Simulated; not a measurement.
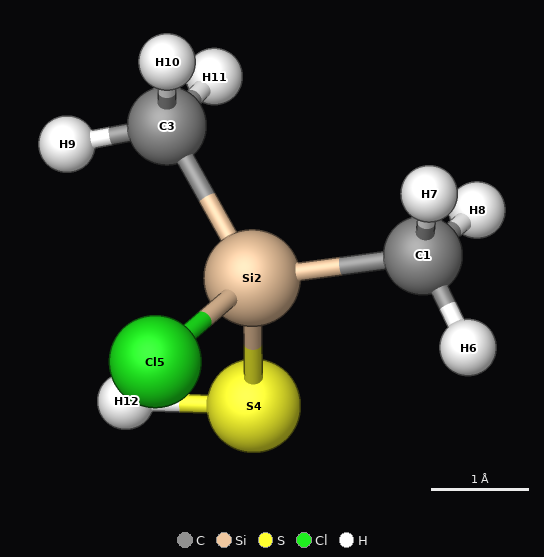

**Figure 1.** The starting structure (ball-and-stick view, seen at a tilt; atoms are numbered from 1 in the order of the input). Bond lengths as drawn: Cl–Si 2.07 Å, C–H 1.09 Å, C–Si 1.86 Å, H–S 1.34 Å and S–Si 2.14 Å.

**Molecular dynamics, with input and output: C$_{2}$H$_{7}$ClSSi (part 1 of 3)**

The run: molecular dynamics of C$_{2}$H$_{7}$ClSSi, SMILES C[Si](C)(S)Cl. Method and program: UKS PBE/def2-SVP.

The geometry comes from this level: PBE0-D4/def2-TZVP. Figures and captions count atoms from 1; the log counts them from 0 in places.

**The input**
```yaml
crystal:
  periodic: [false, false, false]
  atoms:
    - {symbol: C, position_ang: [-1.394777, 1.031054, 0.108686]}
    - {symbol: Si, position_ang: [0.106753, 0.084265, -0.432317]}
    - {symbol: C, position_ang: [1.126310, -0.571925, 0.974758]}
    - {symbol: S, position_ang: [-0.604510, -1.490613, -1.686448]}
    - {symbol: Cl, position_ang: [1.330227, 1.358398, -1.513135]}
    - {symbol: H, position_ang: [-1.947560, 1.407470, -0.754111]}
    - {symbol: H, position_ang: [-1.099139, 1.884114, 0.723721]}
    - {symbol: H, position_ang: [-2.058929, 0.392331, 0.696262]}
    - {symbol: H, position_ang: [1.996942, -1.116694, 0.604052]}
    - {symbol: H, position_ang: [1.481855, 0.250499, 1.600479]}
    - {symbol: H, position_ang: [0.529776, -1.251033, 1.588368]}
    - {symbol: H, position_ang: [0.610050, -2.032964, -1.876413]}
basis:
  gaussian: {orbitals: def2-SVP}
magnetization: {spin_polarized: true, initial_magnetization: 0}
hamiltonian: {xc: {name: PBE}}
md: {timestep: 1 fs, n_steps: 50, ensemble: nvt_nose_hoover, temperature: 500, initial_velocities: maxwell_boltzmann, seed: 643}
```

Hardware: 4 threads of AMD EPYC, 23 GiB of memory available, shared host.

Command:
```bash
dft run in.yaml --threads 4 --pin off --events-out ev --progress --plain --max-ram 10444MiB
```

**The program's output**
```
Functional definition: PBE
  name "PBE"
  cite "Perdew, Burke & Ernzerhof, Phys. Rev. Lett. 77, 3865 (1996) doi:10.1103/PhysRevLett.77.3865"
  parent pbe
  parameter kappa = 0.804
  parameter beta = 0.06672455060314922
  exchange = pbe_x(kappa = kappa, mu = beta*pi^2/3)
  correlation = pbe_c(beta = beta)
1318 factors; their error is unknown
mean field evaluation 1: about -33385.9198 eV, gradient 5.1e1 eV
mean field evaluation 2: about -33370.1989 eV, gradient 6.9e1 eV
mean field evaluation 4: about -33398.3711 eV, gradient 4.2e0 eV
mean field evaluation 8: about -33398.4697 eV, gradient 4.0e-2 eV
mean field evaluation 16: about -33398.3905 eV, gradient 7.4e-5 eV
mean field -33398.39045359 eV, -1227.3682109271 hartree, gradient 3.5e-5 eV, S^2 0.000000; 0 other end points of the search recorded, 0 dependent functions left out
the calculation of the forces begins
reference -33398.39048918 eV, -1227.3682122352 hartree; 33, 33 occupied and 84, 84 virtual orbitals, 1318 factors
md step     0: t =     0.00 fs  T =   500.0 K  F+E_penalty+E_count = -33398.39045359 eV  E_kin = 0.646300 eV  conserved = -33397.74415359 eV  (30 SCF iters)
these checks for a lower state are left out or cut short: starts, cluster_reference, orbital_swaps, neighbouring_geometries, increment
1318 factors; their error is unknown
mean field -33398.29291290 eV, -1227.3646263732 hartree, gradient 1.5e-5 eV, S^2 0.000000; 0 other end points of the search recorded, 0 dependent functions left out
the calculation of the forces begins
reference -33398.29294856 eV, -1227.3646276835 hartree; 33, 33 occupied and 84, 84 virtual orbitals, 1318 factors
md step     1: t =     1.00 fs  T =   432.1 K  F+E_penalty+E_count = -33398.29291290 eV  E_kin = 0.558517 eV  conserved = -33397.73439783 eV  (30 SCF iters)
[... from here on the SCF iterations and repeated set-up lines of each step are left out, up to the last step ...]
md step     2: t =     2.00 fs  T =   324.7 K  F+E_penalty+E_count = -33398.14182087 eV  E_kin = 0.419693 eV  conserved = -33397.72214506 eV  (29 SCF iters)
md step     3: t =     3.00 fs  T =   298.1 K  F+E_penalty+E_count = -33398.10965184 eV  E_kin = 0.385346 eV  conserved = -33397.72436183 eV  (29 SCF iters)
md step     4: t =     4.00 fs  T =   342.1 K  F+E_penalty+E_count = -33398.17392736 eV  E_kin = 0.442136 eV  conserved = -33397.73192089 eV  (30 SCF iters)
md step     5: t =     5.00 fs  T =   377.7 K  F+E_penalty+E_count = -33398.22257548 eV  E_kin = 0.488192 eV  conserved = -33397.73462474 eV  (30 SCF iters)
md step     6: t =     6.00 fs  T =   363.0 K  F+E_penalty+E_count = -33398.20347666 eV  E_kin = 0.469183 eV  conserved = -33397.73467437 eV  (30 SCF iters)
md step     7: t =     7.00 fs  T =   298.0 K  F+E_penalty+E_count = -33398.11667179 eV  E_kin = 0.385195 eV  conserved = -33397.73200599 eV  (30 SCF iters)
md step     8: t =     8.00 fs  T =   227.0 K  F+E_penalty+E_count = -33398.01666974 eV  E_kin = 0.293447 eV  conserved = -33397.72389695 eV  (31 SCF iters)
md step     9: t =     9.00 fs  T =   236.5 K  F+E_penalty+E_count = -33398.02605880 eV  E_kin = 0.305681 eV  conserved = -33397.72121257 eV  (31 SCF iters)
md step    10: t =    10.00 fs  T =   341.2 K  F+E_penalty+E_count = -33398.17408064 eV  E_kin = 0.441025 eV  conserved = -33397.73412938 eV  (30 SCF iters)
md step    11: t =    11.00 fs  T =   415.8 K  F+E_penalty+E_count = -33398.27959847 eV  E_kin = 0.537467 eV  conserved = -33397.74354969 eV  (30 SCF iters)
md step    12: t =    12.00 fs  T =   368.3 K  F+E_penalty+E_count = -33398.20935856 eV  E_kin = 0.476068 eV  conserved = -33397.73508498 eV  (30 SCF iters)
md step    13: t =    13.00 fs  T =   275.8 K  F+E_penalty+E_count = -33398.07803534 eV  E_kin = 0.356547 eV  conserved = -33397.72361402 eV  (30 SCF iters)
md step    14: t =    14.00 fs  T =   251.5 K  F+E_penalty+E_count = -33398.04773858 eV  E_kin = 0.325118 eV  conserved = -33397.72504758 eV  (31 SCF iters)
md step    15: t =    15.00 fs  T =   293.7 K  F+E_penalty+E_count = -33398.10762741 eV  E_kin = 0.379603 eV  conserved = -33397.73079888 eV  (31 SCF iters)
md step    16: t =    16.00 fs  T =   339.5 K  F+E_penalty+E_count = -33398.16922275 eV  E_kin = 0.438807 eV  conserved = -33397.73362782 eV  (30 SCF iters)
md step    17: t =    17.00 fs  T =   346.3 K  F+E_penalty+E_count = -33398.17893069 eV  E_kin = 0.447589 eV  conserved = -33397.73505711 eV  (30 SCF iters)
md step    18: t =    18.00 fs  T =   300.5 K  F+E_penalty+E_count = -33398.11713040 eV  E_kin = 0.388465 eV  conserved = -33397.73288200 eV  (30 SCF iters)
md step    19: t =    19.00 fs  T =   238.8 K  F+E_penalty+E_count = -33398.02881460 eV  E_kin = 0.308702 eV  conserved = -33397.72477646 eV  (31 SCF iters)
md step    20: t =    20.00 fs  T =   244.5 K  F+E_penalty+E_count = -33398.03370502 eV  E_kin = 0.316103 eV  conserved = -33397.72269893 eV  (31 SCF iters)
md step    21: t =    21.00 fs  T =   329.1 K  F+E_penalty+E_count = -33398.15441014 eV  E_kin = 0.425436 eV  conserved = -33397.73462410 eV  (30 SCF iters)
md step    22: t =    22.00 fs  T =   381.1 K  F+E_penalty+E_count = -33398.22716318 eV  E_kin = 0.492612 eV  conserved = -33397.74091893 eV  (30 SCF iters)
md step    23: t =    23.00 fs  T =   339.6 K  F+E_penalty+E_count = -33398.16335061 eV  E_kin = 0.438951 eV  conserved = -33397.73152022 eV  (30 SCF iters)
md step    24: t =    24.00 fs  T =   288.0 K  F+E_penalty+E_count = -33398.08839837 eV  E_kin = 0.372227 eV  conserved = -33397.72397491 eV  (30 SCF iters)
md step    25: t =    25.00 fs  T =   298.4 K  F+E_penalty+E_count = -33398.10672217 eV  E_kin = 0.385654 eV  conserved = -33397.72954301 eV  (30 SCF iters)
md step    26: t =    26.00 fs  T =   326.7 K  F+E_penalty+E_count = -33398.14728038 eV  E_kin = 0.422255 eV  conserved = -33397.73424991 eV  (30 SCF iters)
md step    27: t =    27.00 fs  T =   319.7 K  F+E_penalty+E_count = -33398.13558665 eV  E_kin = 0.413226 eV  conserved = -33397.73239252 eV  (30 SCF iters)
md step    28: t =    28.00 fs  T =   283.5 K  F+E_penalty+E_count = -33398.08644807 eV  E_kin = 0.366467 eV  conserved = -33397.73079508 eV  (30 SCF iters)
md step    29: t =    29.00 fs  T =   237.8 K  F+E_penalty+E_count = -33398.02580499 eV  E_kin = 0.307441 eV  conserved = -33397.72988627 eV  (30 SCF iters)
md step    30: t =    30.00 fs  T =   205.1 K  F+E_penalty+E_count = -33397.97896631 eV  E_kin = 0.265105 eV  conserved = -33397.72601651 eV  (31 SCF iters)
md step    31: t =    31.00 fs  T =   223.1 K  F+E_penalty+E_count = -33398.00204850 eV  E_kin = 0.288442 eV  conserved = -33397.72640731 eV  (31 SCF iters)
md step    32: t =    32.00 fs  T =   278.3 K  F+E_penalty+E_count = -33398.08210524 eV  E_kin = 0.359783 eV  conserved = -33397.73591835 eV  (30 SCF iters)
md step    33: t =    33.00 fs  T =   283.9 K  F+E_penalty+E_count = -33398.09094595 eV  E_kin = 0.366958 eV  conserved = -33397.73850974 eV  (30 SCF iters)
md step    34: t =    34.00 fs  T =   221.1 K  F+E_penalty+E_count = -33397.99827568 eV  E_kin = 0.285771 eV  conserved = -33397.72788813 eV  (30 SCF iters)
md step    35: t =    35.00 fs  T =   188.0 K  F+E_penalty+E_count = -33397.94958156 eV  E_kin = 0.243013 eV  conserved = -33397.72268233 eV  (31 SCF iters)
md step    36: t =    36.00 fs  T =   234.6 K  F+E_penalty+E_count = -33398.01669150 eV  E_kin = 0.303288 eV  conserved = -33397.73030809 eV  (31 SCF iters)
md step    37: t =    37.00 fs  T =   291.9 K  F+E_penalty+E_count = -33398.09467072 eV  E_kin = 0.377284 eV  conserved = -33397.73531539 eV  (30 SCF iters)
md step    38: t =    38.00 fs  T =   297.9 K  F+E_penalty+E_count = -33398.09949698 eV  E_kin = 0.385075 eV  conserved = -33397.73353322 eV  (30 SCF iters)
md step    39: t =    39.00 fs  T =   260.1 K  F+E_penalty+E_count = -33398.04661992 eV  E_kin = 0.336265 eV  conserved = -33397.73061846 eV  (30 SCF iters)
md step    40: t =    40.00 fs  T =   213.7 K  F+E_penalty+E_count = -33397.98271677 eV  E_kin = 0.276187 eV  conserved = -33397.72780418 eV  (31 SCF iters)
md step    41: t =    41.00 fs  T =   199.0 K  F+E_penalty+E_count = -33397.95957832 eV  E_kin = 0.257200 eV  conserved = -33397.72456586 eV  (31 SCF iters)
md step    42: t =    42.00 fs  T =   247.2 K  F+E_penalty+E_count = -33398.02405235 eV  E_kin = 0.319482 eV  conserved = -33397.72778440 eV  (30 SCF iters)
md step    43: t =    43.00 fs  T =   316.9 K  F+E_penalty+E_count = -33398.12352831 eV  E_kin = 0.409581 eV  conserved = -33397.73849859 eV  (30 SCF iters)
md step    44: t =    44.00 fs  T =   310.4 K  F+E_penalty+E_count = -33398.11382564 eV  E_kin = 0.401174 eV  conserved = -33397.73872608 eV  (30 SCF iters)
md step    45: t =    45.00 fs  T =   230.7 K  F+E_penalty+E_count = -33397.99715727 eV  E_kin = 0.298153 eV  conserved = -33397.72642253 eV  (30 SCF iters)
md step    46: t =    46.00 fs  T =   191.1 K  F+E_penalty+E_count = -33397.94160111 eV  E_kin = 0.247074 eV  conserved = -33397.72302656 eV  (31 SCF iters)
md step    47: t =    47.00 fs  T =   229.4 K  F+E_penalty+E_count = -33397.99746284 eV  E_kin = 0.296488 eV  conserved = -33397.73058949 eV  (31 SCF iters)
md step    48: t =    48.00 fs  T =   274.8 K  F+E_penalty+E_count = -33398.05810615 eV  E_kin = 0.355231 eV  conserved = -33397.73386572 eV  (30 SCF iters)
md step    49: t =    49.00 fs  T =   279.4 K  F+E_penalty+E_count = -33398.06070369 eV  E_kin = 0.361129 eV  conserved = -33397.73211548 eV  (30 SCF iters)
these checks for a lower state are left out or cut short: starts, cluster_reference, orbital_swaps, neighbouring_geometries, increment
1318 factors; their error is unknown
mean field -33398.01972379 eV, -1227.3545868583 hartree, gradient 1.9e-5 eV, S^2 0.000000; 0 other end points of the search recorded, 0 dependent functions left out
the calculation of the forces begins
reference -33398.01975983 eV, -1227.3545881830 hartree; 33, 33 occupied and 84, 84 virtual orbitals, 1318 factors
1318 factors; their error is unknown
mean field evaluation 416: about -33398.1010 eV, gradient 5.5e-2 eV
mean field -33398.01972379 eV, -1227.3545868583 hartree, gradient 1.9e-5 eV, S^2 0.000000; 1 other end points of the search recorded, 0 dependent functions left out
the calculation of the forces begins
reference -33398.01975983 eV, -1227.3545881830 hartree; 33, 33 occupied and 84, 84 virtual orbitals, 1318 factors
md step    50: t =    50.00 fs  T =   250.0 K  F+E_penalty+E_count = -33398.01972379 eV  E_kin = 0.323151 eV  conserved = -33397.73062950 eV  (30 SCF iters)
```

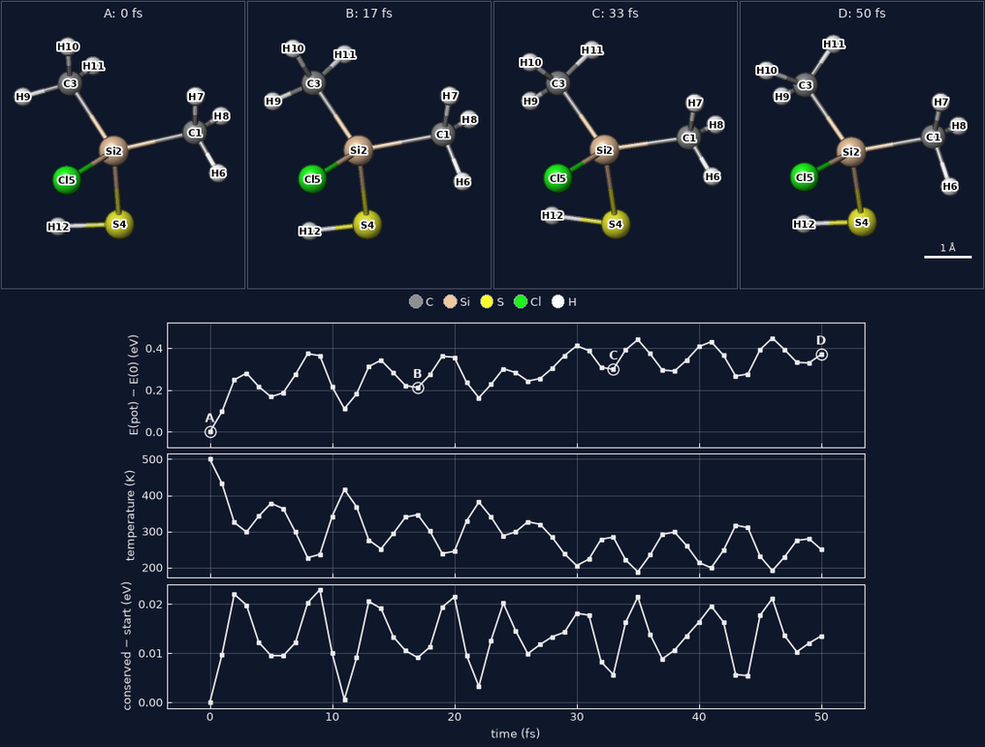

**Figure 2.** Frames of the molecular dynamics (ball-and-stick, seen at a tilt) above the curves, on which the letters mark them. The trajectory kept here has 51 frames over 50 fs. The temperature starts at 500 K, ranges from 188 to 500 K and averages 257 K over the second half. The potential energy ends 0.371 eV above its first value. The conserved quantity stays within 0.023 eV. After an unweighted best fit of the last frame on the first, the root-mean-square displacement is 0.45 Å, and H10 has moved furthest (0.89 Å).

```
Total energy: -33398.01975983 eV, -1227.3545881830 hartree
Atom 0 at    -1.431303     0.964010    -0.002849 Å, force    -0.943030     0.413886    -1.821238 eV/Å
Atom 1 at     0.117600     0.054509    -0.465658 Å, force     1.170805     0.542170     0.207259 eV/Å
Atom 2 at     1.166334    -0.649341     0.942723 Å, force     2.172963     0.026234    -0.253398 eV/Å
Atom 3 at    -0.683379    -1.547009    -1.621354 Å, force    -0.214035    -0.324493    -0.567708 eV/Å
Atom 4 at     1.393778     1.507994    -1.480985 Å, force    -0.600663    -0.792575     0.302797 eV/Å
Atom 5 at    -1.875036     1.257565    -1.072181 Å, force     0.486962    -0.360780     2.017585 eV/Å
Atom 6 at    -1.280068     1.893044     0.595025 Å, force    -0.093835    -0.313543    -0.115327 eV/Å
Atom 7 at    -2.113145     0.219292     0.482873 Å, force     0.050915     0.507614    -0.063000 eV/Å
Atom 8 at     1.409815    -1.750891     0.830646 Å, force    -0.155405     0.739644    -0.173228 eV/Å
Atom 9 at     2.194697    -0.076768     0.991268 Å, force    -1.602826    -0.859957    -0.022491 eV/Å
Atom 10 at     0.693814    -0.575134     1.926852 Å, force    -0.349596     0.266024     0.396813 eV/Å
Atom 11 at     0.412478    -2.350361    -1.733501 Å, force     0.077745     0.155776     0.091936 eV/Å
Dipole moment:    -0.054198    -0.234356     0.374765 e Å
```

**Trajectory as extended XYZ (Å, eV, eV/Å), 38 of the 51 frames kept, from step=0 to step=50**
```
12
Properties=species:S:1:pos:R:3:forces:R:3 step=0 time_fs=0.0 energy=-33398.39045 temperature=500.0
C    -1.3948    1.0311    0.1087    0.1324  -0.1208  -0.0310
Si    0.1068    0.0843   -0.4323   -0.0601  -0.0605   0.0704
C     1.1263   -0.5719    0.9748   -0.1236   0.0523  -0.1028
S    -0.6045   -1.4906   -1.6864   -0.6158  -0.1617  -0.1992
Cl    1.3302    1.3584   -1.5131    0.3609   0.3869  -0.3111
H    -1.9476    1.4075   -0.7541   -0.2844   0.1961  -0.4318
H    -1.0991    1.8841    0.7237    0.1430   0.4323   0.3089
H    -2.0589    0.3923    0.6963   -0.3472  -0.3058   0.2983
H     1.9969   -1.1167    0.6041    0.4514  -0.2742  -0.1757
H     1.4819    0.2505    1.6005    0.1904   0.4051   0.3236
H     0.5298   -1.2510    1.5884   -0.2869  -0.3460   0.3226
H     0.6100   -2.0330   -1.8764    0.4399  -0.2037  -0.0721
12
Properties=species:S:1:pos:R:3:forces:R:3 step=1 time_fs=1.0 energy=-33398.29291 temperature=432.1
C    -1.3947    1.0286    0.1037   -0.0943   0.0820   1.6179
Si    0.1085    0.0876   -0.4335    0.0429  -0.2306   0.1515
C     1.1316   -0.5726    0.9780   -1.2239  -0.9894  -0.7005
S    -0.6054   -1.4933   -1.6856   -1.2498   0.1653  -0.0879
Cl    1.3308    1.3608   -1.5117    0.3833   0.4155  -0.3356
H    -1.9438    1.4044   -0.7420   -0.5746   0.3514  -0.9444
H    -1.1118    1.9321    0.7290   -0.1602  -0.6996  -0.3043
H    -2.0905    0.3603    0.6951    0.4349   0.4541  -0.2504
H     1.9709   -1.1393    0.6053    0.8228  -0.5028  -0.3577
H     1.4952    0.2282    1.5615    0.6792   1.4502   1.1787
H     0.5196   -1.2514    1.5957   -0.1030  -0.0519   0.1700
H     0.5712   -2.0581   -1.8885    1.0428  -0.4442  -0.1373
12
Properties=species:S:1:pos:R:3:forces:R:3 step=3 time_fs=3.0 energy=-33398.10965 temperature=298.1
C    -1.3950    1.0241    0.0983   -0.9040   0.6020   2.4028
Si    0.1120    0.0941   -0.4357    0.2076  -0.5167   0.2589
C     1.1389   -0.5770    0.9827   -1.5959  -1.6120  -0.7930
S    -0.6085   -1.4984   -1.6839   -1.4794   0.3632  -0.0241
Cl    1.3322    1.3660   -1.5090    0.4146   0.4593  -0.3695
H    -1.9534    1.4085   -0.7465   -0.4286   0.1888  -0.8361
H    -1.1433    2.0006    0.7274   -0.3374  -1.8720  -0.7970
H    -2.1362    0.3144    0.6823    1.2326   1.2327  -0.6951
H     1.9429   -1.1991    0.5972    0.6186  -0.3134  -0.2696
H     1.5440    0.2303    1.5214    0.8000   1.4818   1.3125
H     0.4984   -1.2507    1.6139    0.2641   0.4573  -0.0794
H     0.5263   -2.1223   -1.9167    1.2079  -0.4710  -0.1103
```

The run behind this (12 atoms in its input) took 83 s on 4 threads of AMD EPYC 7B13. The machine was shared, so the time is rough. The program was a development build.
